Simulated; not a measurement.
# GaSb: elastic constants

Aim: the elastic tensor from the stress of slightly strained cells, and the moduli that follow. Runs: cell and atoms relaxed (PAW); reference run (PAW); cell relaxed at 20 GPa (PAW); at 20 GPa (PAW).

The COD entry's cell or inner coordinates are ideal or old and differ from later refinements, so a difference from it is no clean test against experiment.

Computed with an electronic-structure code (DFT r²SCAN, frozen-core PAW, scalar-relativistic unless said, unless a step's input says otherwise).

## 1. The structure to begin with

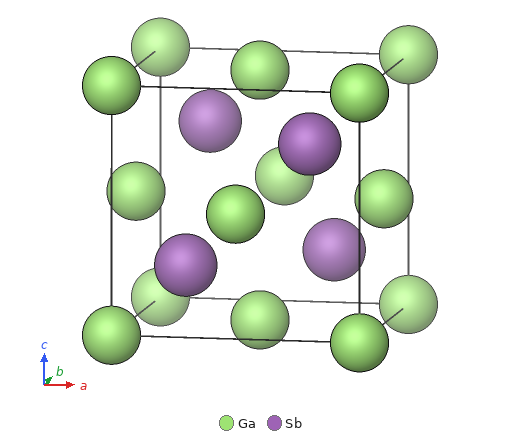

The starting structure, seen slightly off an axis (gallium green, antimony purple). Atoms on the faces are drawn again on the opposite ones. The cell drawn here is the conventional one.

As a file:

```cif
data_structure
_symmetry_space_group_name_H-M 'F-43m'
_symmetry_Int_Tables_number 216
_cell_length_a 6.1180
_cell_length_b 6.1180
_cell_length_c 6.1180
_cell_angle_alpha 90.000
_cell_angle_beta 90.000
_cell_angle_gamma 90.000
_cell_volume 229.00
loop_
_atom_site_label
_atom_site_type_symbol
_atom_site_symmetry_multiplicity
_atom_site_Wyckoff_symbol
_atom_site_fract_x
_atom_site_fract_y
_atom_site_fract_z
_atom_site_occupancy
Ga1 Ga 4 a 0.00000 0.00000 0.00000 1
Sb1 Sb 4 c 0.25000 0.25000 0.25000 1
```

Cartesian axes are those of the input's lattice vectors. The structure goes back to a database entry.

## 2. Cell and atoms relaxed, PAW

The input, input.yaml:

```yaml
crystal:
  lattice:
    - [0.0, 3.059, 3.059]
    - [3.059, 0.0, 3.059]
    - [3.059, 3.059, 0.0]
  atoms:
    - { symbol: Ga, position: [0.0, 0.0, 0.0] }
    - { symbol: Sb, position: [0.75, 0.75, 0.75] }
kpoints:
  mp_grid: { grid: [12, 12, 12] }
scf:
  occupations: { method: fermi_dirac, width: 0.05 }
hamiltonian:
  xc: r2scan
  pseudopotentials: { kind: paw }
relax:
  f_tol: 0.002
  max_steps: 80
  cell: {}
output:
  forces: true
  stress: true
  write_density: true
  write_potential: true
  elf: true
  volumetric_format: npy
```

On the command line:

```
dft run input.yaml --threads 1 --pin off --max-ram 2560MiB --backend cpu --events-out ev --progress --plain --runs-dir out
```

The program printed:

```text
Engine: dft
Pseudopotentials: kind: paw
Pseudopotential: Ga, paw, valence charge 13, recommended cutoff 500 eV (meta_gga), Ga.paw
Pseudopotential: Sb, paw, valence charge 15, recommended cutoff 500 eV (meta_gga), Sb.paw
Functional definition: r2SCAN
  parameter k0 = 0.174
  parameter k1 = 0.065
  parameter a1 = 4.9479
  exchange = r2scan_x(k0 = k0, k1 = k1, a1 = a1)
  correlation = r2scan_c
Crystal: 2 atoms, lattice volume = 57.249 Å³
Basis set: ecut = 500 eV, 1459 PW (Γ), exchange–correlation on 128×128×128 points (64 copies of the dense FFT grid, shifted against one another)
Bands: 18, of which v1, the nominal top of the filled ones, is band 14 counted from 1 (13 counted from 0)
Symmetry: 24 space group operations
Space group: F-43m (ITA 216), of the structure as read, at distance tolerance 3.9e-5 Å
k-points: 72 of 1728 (time reversal used)
Non-local potential: Ga, projectors of the file, l = 0: 2, l = 1: 2, l = 2: 3, l = 3: 1
Non-local potential: Sb, projectors of the file, l = 0: 2, l = 1: 2, l = 2: 2, l = 3: 2
PAW form: soft (Blöchl's): semilocal exchange-correlation on the pseudo side does not see the compensation charge
PAW frozen core: Ga, regenerated for the run's functional (the file was generated under x = pbe(κ = 0.804, μ = 0.2195149727645171), c = pbe(β = 0.06672455060314922))
PAW frozen core: Sb, regenerated for the run's functional (the file was generated under x = pbe(κ = 0.804, μ = 0.2195149727645171), c = pbe(β = 0.06672455060314922))
PAW one-centre angular grid: Ga, 590 points (default); XC on 160 Gauss nodes
PAW one-centre angular grid: Sb, 590 points (default); XC on 160 Gauss nodes
Initial density: superposition of atomic densities (neutral atoms: chi_scale 0, normalization atom), corrected by the library's trained network
Initial wavefunctions: pseudopotential atomic-orbital guess
Functional: x = r2scan, c = r2scan; τ floored in thin density (d = 2e-4 eV/Å³)
SCF iter   1: F=—  HF=-10289.857797 eV  |F-HF|=—  |Δ(HF+E_count)|=         —  Δρ=7.60e-3  dr2=1.47e-2  dr2_τ=3.22e-3  ethr=1.77e-3  ⟨swp⟩=6.1  Hψ=6784  notcnv=0
preconditioner: auto → none  [insulator: Δε(μ)=0.391 eV  Ē_g=15.387 eV  σ=0.050 eV  W_gap=0.95  n_scr=14 (ndim 8)  ℏωp=20.8 eV  f_vac=0.094  D(μ)=0.00/eV (n_scr^D=0)  ε∞_Penn≈2.8]
SCF iter   2: F=—  HF=-10289.865777 eV  |F-HF|=—  |Δ(HF+E_count)|=   7.98e-3  Δρ=1.98e-3  dr2=1.94e-3  dr2_τ=3.81e-5  ethr=5.24e-5  ⟨swp⟩=2.0  Hψ=2811  notcnv=0
SCF iter   3: F=—  HF=-10289.865102 eV  |F-HF|=—  |Δ(HF+E_count)|=   6.75e-4  Δρ=1.60e-3  dr2=4.84e-4  dr2_τ=6.83e-6  ethr=6.94e-6  ⟨swp⟩=2.0  Hψ=1984  notcnv=0
SCF iter   4: F=—  HF=-10289.865321 eV  |F-HF|=—  |Δ(HF+E_count)|=   2.18e-4  Δρ=2.54e-4  dr2=1.33e-5  dr2_τ=5.36e-7  ethr=1.73e-6  ⟨swp⟩=2.7  Hψ=1606  notcnv=0
SCF iter   5: F=—  HF=-10289.865320 eV  |F-HF|=—  |Δ(HF+E_count)|=   8.20e-7  Δρ=2.46e-5  dr2=4.95e-7  dr2_τ=4.29e-9  ethr=4.74e-8  ⟨swp⟩=2.8  Hψ=2281  notcnv=0
SCF iter   6: F=-10289.865320 eV  HF=-10289.865320 eV  |F-HF|=3.55e-9  |Δ(HF+E_count)|=   8.97e-8  Δρ=6.72e-6  dr2=1.52e-8  dr2_τ=3.79e-10  ethr=3.57e-10  ⟨swp⟩=8.9  Hψ=8183  notcnv=0
SCF 1 converged in 6 iterations: F = -10289.865320 eV  dr2 = 1.52e-8
relax step   1: F+E_penalty+E_count = -10289.86531968 eV  Δ(F+E_penalty+E_count) = +0.000e0 eV  max|allowed force component| = 1.573e-16 eV/Å  Δτ_max = 0.0000 Å  P = +0.388 GPa  Ω = 57.249 Å³  (6 SCF iters, dr2 threshold 1.00e-7 eV, accepted)
Crystal: 2 atoms, lattice volume = 57.823 Å³
Initial density: handed on by an earlier stage of this run
Initial wavefunctions: those handed on with the density
iter 1 solved again at ethr=4.78e-7 eV; its pass at ethr=3.10e-3 eV (dr2=1.34e-4 eV) is discarded
SCF iter   1: F=—  HF=-10289.864348 eV  |F-HF|=—  |Δ(HF+E_count)|=         —  Δρ=3.06e-4  dr2=9.24e-5  dr2_τ=4.17e-4  ethr=4.78e-7  ⟨swp⟩=3.1  Hψ=8250  notcnv=0
preconditioner: auto → none  [insulator: Δε(μ)=0.407 eV  Ē_g=15.191 eV  σ=0.050 eV  W_gap=0.96  n_scr=14 (ndim 8)  ℏωp=20.7 eV  f_vac=0.093  D(μ)=0.00/eV (n_scr^D=0)  ε∞_Penn≈2.9]
SCF iter   2: F=—  HF=-10289.865620 eV  |F-HF|=—  |Δ(HF+E_count)|=   1.27e-3  Δρ=1.98e-4  dr2=2.32e-5  dr2_τ=2.31e-7  ethr=3.30e-7  ⟨swp⟩=3.0  Hψ=2912  notcnv=0
SCF iter   3: F=—  HF=-10289.865624 eV  |F-HF|=—  |Δ(HF+E_count)|=   3.94e-6  Δρ=9.79e-5  dr2=4.01e-6  dr2_τ=7.31e-8  ethr=8.28e-8  ⟨swp⟩=2.0  Hψ=1932  notcnv=0
SCF iter   4: F=—  HF=-10289.865626 eV  |F-HF|=—  |Δ(HF+E_count)|=   1.50e-6  Δρ=2.40e-5  dr2=1.63e-7  dr2_τ=1.04e-8  ethr=7.14e-10  ⟨swp⟩=7.0  Hψ=8756  notcnv=0
SCF iter   5: F=-10289.865626 eV  HF=-10289.865626 eV  |F-HF|=1.81e-9  |Δ(HF+E_count)|=   1.20e-7  Δρ=4.96e-6  dr2=7.45e-9  dr2_τ=3.17e-10  ethr=5.83e-10  ⟨swp⟩=8.2  Hψ=8626  notcnv=0
SCF 2 converged in 5 iterations: F = -10289.865626 eV  dr2 = 7.45e-9
  Residual-converged pass: ⟨swp⟩=1.0  Hψ=1585  notcnv=0  max |occ|·‖R‖ = 7.0e-9 eV (tolerance 1.0e-8 eV)  dr2=7.45e-9  dr2_τ=3.17e-10  dr2_onsite=4.23e-9  max |Δocc| = 1.1e-10
relax step   2: F+E_penalty+E_count = -10289.86562577 eV  Δ(F+E_penalty+E_count) = -3.061e-4 eV  max|allowed force component| = 6.476e-17 eV/Å  Δτ_max = 0.0000 Å  P = -0.151 GPa  Ω = 57.823 Å³  energy of the carried Pulay correction = -1.077e-4 eV  (5 SCF iters, dr2 threshold 2.00e-7 eV, accepted)
Crystal: 2 atoms, lattice volume = 57.661 Å³
iter 1 solved again at ethr=3.90e-8 eV; its pass at ethr=3.10e-3 eV (dr2=1.09e-5 eV) is discarded
SCF iter   1: F=—  HF=-10289.865635 eV  |F-HF|=—  |Δ(HF+E_count)|=         —  Δρ=8.45e-5  dr2=7.15e-6  dr2_τ=3.30e-5  ethr=3.90e-8  ⟨swp⟩=2.8  Hψ=8013  notcnv=0
preconditioner: auto → none  [insulator: Δε(μ)=0.406 eV  Ē_g=15.212 eV  σ=0.050 eV  W_gap=0.95  n_scr=14 (ndim 8)  ℏωp=20.7 eV  f_vac=0.089  D(μ)=0.00/eV (n_scr^D=0)  ε∞_Penn≈2.9]
SCF iter   2: F=—  HF=-10289.865734 eV  |F-HF|=—  |Δ(HF+E_count)|=   9.86e-5  Δρ=5.50e-5  dr2=1.81e-6  dr2_τ=1.74e-8  ethr=2.55e-8  ⟨swp⟩=3.0  Hψ=2916  notcnv=0
SCF iter   3: F=—  HF=-10289.865734 eV  |F-HF|=—  |Δ(HF+E_count)|=   2.74e-7  Δρ=2.73e-5  dr2=3.11e-7  dr2_τ=5.56e-9  ethr=6.46e-9  ⟨swp⟩=2.0  Hψ=1932  notcnv=0
SCF iter   4: F=-10289.865734 eV  HF=-10289.865734 eV  |F-HF|=2.77e-8  |Δ(HF+E_count)|=   1.08e-7  Δρ=6.68e-6  dr2=1.27e-8  dr2_τ=8.12e-10  ethr=2.05e-10  ⟨swp⟩=6.6  Hψ=8392  notcnv=0
SCF 3 converged in 4 iterations: F = -10289.865734 eV  dr2 = 1.27e-8
relax step   3: F+E_penalty+E_count = -10289.86573418 eV  Δ(F+E_penalty+E_count) = -1.084e-4 eV  max|allowed force component| = 4.626e-17 eV/Å  Δτ_max = 0.0000 Å  P = -0.002 GPa  Ω = 57.661 Å³  energy of the carried Pulay correction = -7.731e-5 eV  (4 SCF iters, dr2 threshold 5.74e-8 eV, accepted)
Initial wavefunctions: pseudopotential atomic-orbital guess (no wavefunctions were taken with the density)
iter 1 solved again at ethr=3.01e-7 eV; its pass at ethr=3.10e-3 eV (dr2=8.44e-5 eV) is discarded
SCF iter   1: F=—  HF=-10289.865768 eV  |F-HF|=—  |Δ(HF+E_count)|=         —  Δρ=7.76e-5  dr2=6.29e-8  dr2_τ=1.15e-8  ethr=3.01e-7  ⟨swp⟩=3.0  Hψ=10081  notcnv=0
eigensolver tolerance schedule: the retry pair's looser diagonalisation over-reported the residual by 1339.05 of it (diagonalisation noise at 0.15 of the residual, at the tolerance the schedule requests for it); recorded, not acted on — ethr = c·dr2/N_el stays at c = 1.0e-1
preconditioner: auto → none  [insulator: Δε(μ)=0.411 eV  Ē_g=15.210 eV  σ=0.050 eV  W_gap=0.96  n_scr=14 (ndim 8)  ℏωp=20.7 eV  f_vac=0.089  D(μ)=0.00/eV (n_scr^D=0)  ε∞_Penn≈2.9]
SCF iter   2: F=—  HF=-10289.865803 eV  |F-HF|=—  |Δ(HF+E_count)|=   3.53e-5  Δρ=3.93e-5  dr2=2.93e-8  dr2_τ=1.92e-7  ethr=2.25e-10  ⟨swp⟩=2.4  Hψ=2402  notcnv=0
SCF iter   3: F=—  HF=-10289.865807 eV  |F-HF|=—  |Δ(HF+E_count)|=   3.64e-6  Δρ=1.76e-5  dr2=3.97e-9  dr2_τ=3.93e-8  ethr=1.05e-10  ⟨swp⟩=2.0  Hψ=1947  notcnv=0
SCF iter   4: F=—  HF=-10289.865808 eV  |F-HF|=—  |Δ(HF+E_count)|=   1.29e-6  Δρ=1.38e-6  dr2=1.51e-10  dr2_τ=1.87e-10  ethr=1.42e-11  ⟨swp⟩=2.6  Hψ=1996  notcnv=0
SCF iter   5: F=-10289.865808 eV  HF=-10289.865808 eV  |F-HF|=9.46e-11  |Δ(HF+E_count)|=   1.24e-8  Δρ=1.39e-7  dr2=3.64e-12  dr2_τ=9.23e-13  ethr=1.00e-12  ⟨swp⟩=5.1  Hψ=6550  notcnv=0
SCF 4 converged in 5 iterations: F = -10289.865808 eV  dr2 = 3.64e-12
relax step   4: F+E_penalty+E_count = -10289.86580825 eV  Δ(F+E_penalty+E_count) = -7.407e-5 eV  max|allowed force component| = 3.701e-17 eV/Å  Δτ_max = 0.0000 Å  P = -0.001 GPa  Ω = 57.661 Å³  stress off target by 8.32e-4 GPa  SCF on the basis re-selected at this cell (its energy is not comparable with the rows above)  (5 SCF iters)
basis re-selected at this cell: Δ(F+E_penalty+E_count) = -7.407e-5 eV, ΔP = +0.001 GPa vs the last step (what re-selecting the basis moved, of the pressure what is left beyond the Pulay correction that the steps carried, after the strain that the cell walked since its last selection, with what the two solves' SCF thresholds leave and, on support functions, any second-order correction that the steps lacked; it is no measure of the basis error at this ecutwfc). This SCF's stress stands 8.32e-4 GPa from its target on what of the cell is left free (relax.cell.stress_tol is 5.00e-2 GPa) and its largest allowed force component is 3.70e-17 eV/Å (relax.f_tol is 2.00e-3 eV/Å): within both
SCF converged after 5 iterations
Free energy (F): -10289.865808 eV
Harris-Foulkes:  -10289.865808 eV  (|F-HF|=9.46e-11)
Internal energy: -10289.865784 eV  (E = F + TS)
E sigma→0 (E₀):  -10289.865796 eV
Entropy (-TS):   -0.000025 eV (-0.012 meV/atom)
Fermi energy:    7.672100 eV
--- Per-component energies (eV) ---
  E_band       = -281.845261
  E_kinetic    = 321.361310
  E_local      = -3926.465990  (includes V_loc(G=0)·N_el)
  E_nonlocal   = 790.204787
  E_hartree    = 1808.861213
  E_xc         = -189.231362
  E_vxc        = -161.632887  (∫ρ·V_xc dr)
  E_paw        = -6606.477536  (= ΣΔE_a)
  E_vpaw       = -933.099909  (= ΣTr[D̂ρ^β])
  E_aug_tail   = -0.000037  (compensation charges beyond the density's cutoff)
  E_vtau       = 10.065119  (kinetic-family band-sum trace: ∫τ·v_τ [+ j·A + Jᵃ·Aᵃ] dr)
  E_ewald      = -2487.971137
  E_core_change = -0.147033  (= ΣΔE_core)
  E_smearing   = -0.000025  (= −TS)
  E_closure    = -0.000000  (closes the sum)
  Σ components = -10289.865808   (vs F -10289.865808, Δ=0.00e0)
--- Forces (eV/Å), atoms counted from 1 ---
  atom   1  Ga    -0.00000000    -0.00000000    -0.00000000
  atom   2  Sb     0.00000000     0.00000000    -0.00000000
  max |Σ_I F_I| component: 5.78e-17 eV/Å
--- Stress (GPa, compression-positive) ---
       -0.000832      -0.000000      -0.000000
       -0.000000      -0.000832       0.000000
       -0.000000       0.000000      -0.000832
  P = ⅓ Tr σ = -0.0008 GPa (-0.008 kbar)
--- Band table (eV; the first three rows and the last of 72) ---
  k-point 0: bands = ["-22.0596", "-22.0596", "-22.0596", "-22.0352", "-22.0352", "-8.0361", "-8.0361", "-8.0361", "-7.9807", "-7.9807", "-4.4487", "7.4255", "7.4255", "7.4255", "7.8368", "10.4209", "10.4209", "10.4209"]
  k-point 1: bands = ["-22.0596", "-22.0594", "-22.0594", "-22.0351", "-22.0351", "-8.0382", "-8.0352", "-8.0352", "-7.9808", "-7.9808", "-4.3737", "6.2026", "7.2988", "7.2988", "8.5963", "10.5967", "10.5967", "10.7188"]
  k-point 2: bands = ["-22.0594", "-22.0588", "-22.0588", "-22.0350", "-22.0350", "-8.0438", "-8.0327", "-8.0327", "-7.9811", "-7.9811", "-4.1534", "4.7336", "7.0107", "7.0107", "8.7170", "10.9859", "10.9859", "11.7261"]
  k-point 71: bands = ["-22.0589", "-22.0570", "-22.0529", "-22.0357", "-22.0330", "-8.0784", "-8.0161", "-8.0111", "-7.9870", "-7.9814", "-1.8293", "0.5716", "3.9864", "4.2145", "11.4244", "12.0542", "12.2351", "12.5414"]
--- Relaxed structure (3 steps of the walk, 3 accepted, 1 SCFs on fresh bases) ---
  F+E_penalty+E_count = -10289.86580825 eV   max|allowed force component| = 3.701e-17 eV/Å   (the final SCF, on the basis selected at the relaxed cell)
  cell:  # Å, volume = 57.6606 Å³
    - [-6.050754289063508e-35, 3.066313161983116, 3.066313161983116]
    - [3.066313161983116, 1.7107711600446942e-32, 3.066313161983116]
    - [3.066313161983116, 3.066313161983116, 1.1353125810795485e-32]
  atoms:
    - { symbol: Ga, position: [1.5293902658518013e-33, -1.6867889209994995e-33, -1.503157156660518e-33] }
    - { symbol: Sb, position: [0.75, 0.75, 0.75] }
```

It took 58 s on 1 thread of Arm Neoverse V2, shared host; peak memory 0.56 GiB.

Relaxation path:

```
step  energy from step 1 (eV/cell)  largest force component (eV/Å)  pressure (GPa)  volume (Å³)
   1                        0.0000                          0.0000            0.39        57.25
   2                       -0.0003                          0.0000           -0.15        57.82
   3                       -0.0004                          0.0000            0.00        57.66
   4                       -0.0005                          0.0000            0.00        57.66
```

Step 1 is the start. Step 4 repeats the geometry before on a plane-wave basis chosen anew for that cell, so the energy can jump there without any move; the table keeps such jumps.

| input's cell | before | after | change |
| --- | --- | --- | --- |
| a (Å) | 4.326 | 4.336 | +0.2 % |
| b (Å) | 4.326 | 4.336 | +0.2 % |
| c (Å) | 4.326 | 4.336 | +0.2 % |
| volume (Å³/atom) | 28.62 | 28.83 | +0.7 % |

[end of part 1 of 4]
